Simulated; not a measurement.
# Charge state −1 of Ge_Ga in GaN (P6_3mc), part 2 of 2

Aim: the structure, spin and electronic states of Ge_Ga in GaN (P6_3mc) with charge −1. The model is a cell of 72 host atoms with 1 Ga taken out and 1 Ge put in.

Plane-wave PAW DFT, r2SCAN; relaxation and single points of a defect supercell at fixed charge in a uniform background.

So far: The structure; Relaxation, r2SCAN.

## 2. Relaxation, r2SCAN (continued)

Level of this step: plane-wave PAW DFT, r2SCAN; relaxation of all atoms of a defect supercell at fixed charge in a uniform background; PAW set soft_1.

Step by step:

```csv
step,energy less that of the first step (eV),largest force component (eV/Å)
1,0.0000,1.5195
2,-1.2440,0.8447
3,-1.7544,0.5947
4,-1.7718,0.3069
5,-1.7498,0.8454
6,-1.8086,0.1429
7,-1.8267,0.2281
8,-1.8367,0.0534
9,-1.8377,0.0147
```

Relaxation step 5 was tried and not accepted.

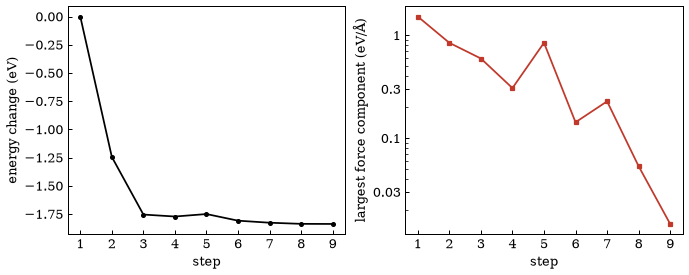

Energy and largest force along the relaxation.

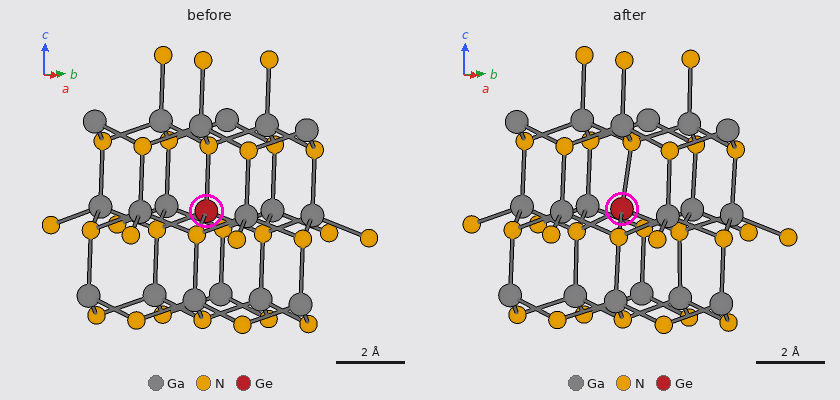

Before and after: the atoms that start within 5 Å of the centre. Ge34, which moves most, is ringed if it is among them.

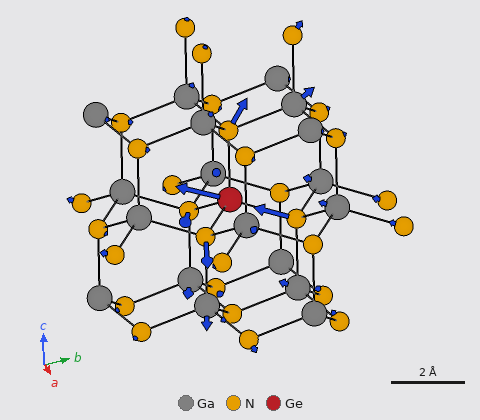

Displacements in the relaxation from the typed sites near the centre, exaggerated, the mean shift taken out; the longest in the cell stands for 0.18 Å.

The atoms that moved most (Å, from the sites as typed, ahead of the random displacement, the mean shift of all atoms taken out):

```csv
atom,dx,dy,dz,length
Ge34,0.002,-0.175,0.053,0.183
N43,-0.002,-0.139,0.045,0.146
N35,0.102,-0.010,-0.080,0.130
N11,-0.096,-0.004,-0.071,0.119
N40,-0.002,0.062,0.100,0.118
Ga45,0.002,0.051,0.041,0.065
Ga33,0.026,-0.005,-0.055,0.061
Ga9,-0.023,-0.005,-0.050,0.055
```

The largest force component ends at 0.0147 eV/Å, within the tolerance of 0.02 eV/Å. The energy fell by 1.84 eV, counted from the randomly displaced start.

Neighbours of Ge34 at the end:

```csv
atom,distance (Å)
N43,1.983
N11,1.999
N35,2.006
N40,2.014
Ga26,3.028
Ga2,3.030
Ga37,3.101
Ga13,3.104
```

## 3. Single point

The relaxed structure is kept and the sampling changed to a 2×2×2 shifted mesh. This run also reports how far each state near the gap is spread, and the spin density at the nuclei.

The sampling is now a 2×2×2 shifted mesh.

qm1_M2.point/input.yaml reads:

```yaml
crystal:
  checkpoint: "../qm1_M2.relax.run"
  host: checkpoint
total_charge: -1
basis:
  ecutwfc: 500
  xc_grid: 2
hamiltonian:
  xc: r2scan
  pseudopotentials: { kind: paw, paw: { folder: soft_1 } }
kpoints:
  mp_grid: { grid: [2, 2, 2], shift: [0.5, 0.5, 0.5] }
magnetization:
  spin_polarized: true
  initial_magnetization: 2
  spin_locking: { lock_magnetization: hard }
scf:
  occupations: { method: fermi_dirac, width: 0.01 }
  max_iter: 60
output:
  forces: true
  eigenvalues: true
  charged_corrections:
    epsilon: [5.83, 5.83, 6.02]
    static_epsilon: [10.1, 10.1, 11.19]
    defect_position: [0.444444, 0.555556, 0.499553]
  eigenstates: { localisation: true }
  populations: true
  efg: {}
checkpoint:
  read: "../qm1_M2.relax.run"
  write: "../qm1_M2.point.run"
  compress: false
  write_wavefunctions: false
  write_every: 100000
```

Started as:

```bash
$ dft run input.yaml --threads 4 --pin off --max-ram 15073MiB --backend cpu --events-out ev --progress --plain --runs-dir out
```

Numbers of over 12 decimals in the logs are rounded to 6 here.

The program printed:

```text
[...]
crystal.checkpoint: the structure is that of <dir>, a `relax` run, at its step 9: its result, under r2scan at a charge of -1 e; 72 atoms read, 0 with a starting moment; crystal.structure_sha256 for this input is
[...]
Crystal: 72 atoms, lattice volume = 818.845 Å³
Basis set: ecut = 500 eV, 20899 PW (Γ), exchange–correlation on 144×144×160 points (8 copies of the dense FFT grid, shifted against one another)
Bands: 398, of which v1, the nominal top of the filled ones, is band 325 counted from 1 (324 counted from 0)
Symmetry: 1 space group operations
[...]
k-points: 4 of 8 (time reversal used)
[...]
Stability of the state it starts from, as read at its close in the collinear treatment: not read, because the mixer in use, unlike msr1, does not test its closes by its own steps (another_mixer); its run was given moments
Starting moments: Σ|m| = 2 μB on 72 of 72 sites; this step starts from the density that it was given
[...]
SCF iter  10: F=-150846.354093 eV  HF=-150846.354093 eV  |F-HF|=2.24e-9  |Δ(HF+E_count)|=   1.05e-8  Δρ=1.32e-6 (↑1.31e-6 ↓1.32e-6)  dr2=3.14e-8  dr2_τ=1.83e-10  dr2_m=6.24e-10  M=2.000 μB ∫|m|=2.191 μB  ethr=1.54e-11  ⟨swp⟩=3.0  Hψ=6721  notcnv=0
SCF 1 converged in 10 iterations: F = -150846.354093 eV  dr2 = 3.14e-8
[...]
this state was not tested for a lower state beside it, because the mixer in use, unlike msr1, does not test its closes by its own steps (another_mixer; see scf.mixing.algorithm and scf.lower_state_search)
SCF converged after 10 iterations
Magnetization: 2.0000 μB (326.0000 up, 324.0000 down)
Absolute magnetization: 2.1210 μB (∫|ρ↑−ρ↓|, with the PAW one-centre terms)
[...]
Per-site moments (μB) at R_I (Å): [(0.00191261, 0.801152), (0.00220039, 0.803671), (0.020460, 0.801486), [... 69 left out ...]
Free energy (F): -150846.354093 eV
[...]
Internal energy: -150846.354093 eV  (E = F + TS)
E sigma→0 (E₀):  -150846.354093 eV
Fermi energy:    13.056958 (↑ 13.690900, ↓ 11.040357) eV
[...]
--- Forces (eV/Å), atoms counted from 1 ---
  atom   1  Ga    -0.00254029     0.03865793     0.00335367
  atom   2  Ga     0.00587715    -0.01566917     0.01144301
  [... 8 atoms left out ...]
  atom  11  N     -0.03747410     0.00787712    -0.01483888
  [... 14 atoms left out ...]
  atom  26  Ga     0.01428537    -0.01303044     0.02630278
  [... 7 atoms left out ...]
  atom  34  Ge     0.00926116     0.03275501    -0.01483049
  atom  35  N     -0.00561323     0.02753127     0.01789036
  [... 4 atoms left out ...]
  atom  40  N      0.00632044    -0.00299305     0.00101964
  atom  41  Ga    -0.01604172    -0.01261995     0.00040014
  atom  42  Ga     0.00090416    -0.00381865     0.01477068
  atom  43  N      0.02411351    -0.01199309     0.02027667
  [... 22 atoms left out ...]
  atom  66  Ga     0.01054774    -0.00055768     0.00727878
  [... 6 atoms left out ...]
  max |Σ_I F_I| component: 4.22e-3 eV/Å
--- PAW observables at the nuclei: V_zz in 10²¹ V/m², potentials from the cell's mean, atoms counted from 1 ---
  [... 2 lines on atoms farther from the defect left out ...]
  atom   2  Ga V_zz =    +0.655583   η = 0.9774   by run symmetry: allowed
            electrostatic potential = -4135.222820 V   contact ρ = 191345.584515 e/Å³   contact ρ_s (e/Å³): all electrons +0.543072, valence +0.535403
  [... 16 lines on atoms farther from the defect left out ...]
  atom  11  N  V_zz =    +0.693099   η = 0.7413   by run symmetry: allowed
[...]
atom  26  Ga V_zz =    -0.840630   η = 0.9036   by run symmetry: allowed
[...]
atom  34  Ge V_zz =    -3.669875   η = 0.2801   by run symmetry: allowed
[...]
atom  35  N  V_zz =    +0.648379   η = 0.7958   by run symmetry: allowed
[...]
atom  40  N  V_zz =    +0.719770   η = 0.8937   by run symmetry: allowed
[...]
atom  41  Ga V_zz =    +1.991367   η = 0.6610   by run symmetry: allowed
[...]
atom  42  Ga V_zz =    +1.695032   η = 0.3807   by run symmetry: allowed
[...]
atom  43  N  V_zz =    +2.011176   η = 0.0200   by run symmetry: allowed
[...]
atom  66  Ga V_zz =    +1.667283   η = 0.3191   by run symmetry: allowed
[...]
F Makov-Payne    = n/a  (the rows are of the electrons' constant alone; dft place-levels tells what screens the charge)
[...]
--- Band table (eV; the first three rows and the last of 8) ---
[...]
[... further k-points left out ...]
--- Löwdin populations: 72 sites ---
  site symbol       q [e]    m [muB]
     0     Ga     12.1674     0.0104
     1     Ga     12.1823     0.0215
  [... 8 atoms left out ...]
    10      N      5.8048     0.1762
  [... 14 atoms left out ...]
    25     Ga     12.1842     0.0236
  [... 7 atoms left out ...]
    33     Ge     13.0975     0.2938
    34      N      5.8049     0.1826
  [... 4 atoms left out ...]
    39      N      5.8039     0.1660
    40     Ga     12.1776     0.0172
    41     Ga     12.1747     0.0134
    42      N      5.7891     0.0232
  [... 22 atoms left out ...]
    65     Ga     12.1750     0.0133
  [... 6 atoms left out ...]
  spilling = 0.001838 (of n_electrons = 650.000000)
```

The job ended after 5.9 min (4 threads of Arm Neoverse V2, shared host; peak memory 8.1 GiB; 22 min of CPU time).

Reading the cycles: dr2 is the Hartree energy of the density residual (eV), the measure of convergence; HF is the Harris–Foulkes estimate of the energy, which meets the free energy F at convergence.

Under r2SCAN at a 2×2×2 shifted mesh the largest force component on this structure is 0.05 eV/Å.

States next to the filling edge at the first k-point, on the run's own zero (eigenstates.tsv). The participation number counts the atoms that a state is spread over, of 72; bands count from 0.

```csv
spin,band,energy (eV),occupation,participation,largest share on,share
down,318,8.870,1.00,39.9,N55,0.05
down,319,8.884,1.00,41.5,N44,0.04
down,320,8.936,1.00,46.3,N36,0.04
down,321,8.942,1.00,44.1,N27,0.04
down,322,9.169,1.00,48.3,N51,0.03
down,323,9.216,1.00,48.1,N52,0.03
down,324,13.257,0.00,47.4,Ge34,0.07
down,325,13.789,0.00,23.3,Ge34,0.14
down,326,14.168,0.00,60.8,N16,0.03
down,327,14.262,0.00,58.2,Ge34,0.04
down,328,14.375,0.00,67.0,Ge34,0.03
up,320,8.885,1.00,46.4,N36,0.04
up,321,8.902,1.00,42.4,N27,0.04
up,322,9.122,1.00,47.7,N51,0.03
up,323,9.170,1.00,47.1,N52,0.03
up,324,12.570,1.00,9.1,Ge34,0.24
up,325,13.416,1.00,64.4,Ge34,0.04
up,326,14.086,0.00,58.5,N43,0.03
up,327,14.141,0.00,59.2,Ge34,0.04
up,328,14.285,0.00,64.5,Ge34,0.04
up,329,14.417,0.00,63.7,N68,0.03
up,330,14.570,0.00,63.5,N4,0.03
```

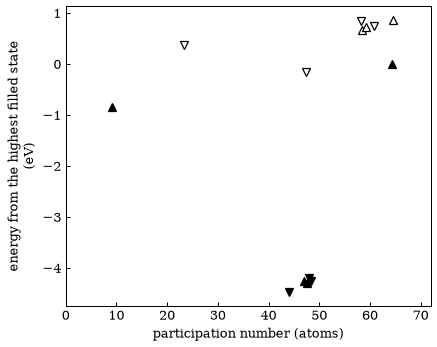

States next to the filling edge at the first k-point: energy against spread. Filled marks are occupied, open marks empty; triangles up and down are the spins.

Under r2SCAN at the first k-point of a 2×2×2 shifted mesh, the highest filled state is spin up, spread over 64 of 72 atoms, and the lowest empty one, 0.16 eV below it, is spin down, spread over 47 of 72 atoms.

Valence electrons by atom (Löwdin), nearest atoms first, with the excess over far atoms of the same element, which can also hold differences between inequivalent host sites (the log counts sites from 0):

```csv
atom,distance from the centre (Å),electrons,excess
Ge34,0.18,13.097,-
N43,1.80,5.789,-0.039
N11,2.05,5.805,-0.024
N40,2.05,5.804,-0.025
N35,2.06,5.805,-0.024
Ga41,3.14,12.178,0.009
Ga66,3.15,12.175,0.007
Ga42,3.15,12.175,0.006
```

The largest moments in the atoms' spheres: N35 0.15, N11 0.15, N40 0.14, Ge34 0.11, N59 0.03, N47 0.02 μB.

Contact couplings A = (2/3) μ0 ge μB gN μN ρs / (2S h), for each element's most abundant magnetic isotope:

```csv
atom,isotope,distance from the centre (Å),contact spin density (e/Å³),A (MHz)
Ge34,73Ge,0.18,27.9,-323.4
Ga45,69Ga,3.24,1.06,84.7
Ga41,69Ga,3.14,1.04,83.0
Ga70,69Ga,6.07,0.914,72.9
Ga66,69Ga,3.15,0.886,70.7
Ga65,69Ga,4.50,0.885,70.5
Ga53,69Ga,5.50,0.879,70.0
Ga5,69Ga,4.48,0.875,69.8
Ga69,69Ga,4.50,0.871,69.4
Ga49,69Ga,5.50,0.833,66.4
```

## 4. Results

```json
{
 "charge": "−1",
 "total moment": "2.00 μB, locked in the input",
 "energy over the lowest state of this charge, uncorrected": "0.70 eV",
 "energy gained in the first finished relaxation of this state as set up": "1.84 eV, from the randomly displaced start",
 "largest displacement from the ideal sites": "0.18 Å",
 "neighbours of Ge34": "N 1.98, N 2.00, N 2.01, N 2.01, Ga 3.03, Ga 3.03 Å",
 "move of Ge34 off its site": "0.18 Å",
 "highest filled state at the first k-point": "spin up, spread over 64 of 72 atoms",
 "lowest empty state at the first k-point": "0.16 eV below it, spin down, spread over 47 of 72 atoms",
 "largest moment in an atom's sphere": "0.15 μB on N35; 2 others come within a tenth of that",
 "largest contact hyperfine coupling": "-323 MHz (73Ge, Ge34)"
}
```

What this shows: At charge −1 the cell relaxes by 1.84 eV from its start (a figure that depends in part on that start) in its first finished relaxation; after the last one (r2SCAN) atoms stand up to 0.18 Å from the ideal sites; at the first k-point the highest filled state is spread over 64 of 72 atoms and the lowest empty one lies 0.16 eV below it. Another run of this charge, with another spin or start, lies 0.70 eV lower under r2SCAN at a 2×2×2 shifted mesh, so this is not the ground state. The energy fell by 1.838 eV from the randomly displaced start; against the sites as typed, Ge34 ends farthest off, by 0.18 Å, once the mean shift is taken out. What this leaves open: r2SCAN makes the gap too small and tends to spread out bound carriers.

[Logs are printed without paths, hosts, clocks, repeated set-up lines and the standing remarks that a program may print on its own settings, such as how far it seeks lower states.]

[Hosts, paths, dates, database ids (printed as entryN), source tags and the programs' standing remarks are cut or masked in the printed files.]

[A defect's name tells the site on which it was built; relaxed atoms can leave that site.]

[For some hosts the program warned that the k-mesh of the response run may be too coarse for force constants and the static dielectric constant; such warnings are not shown here.]
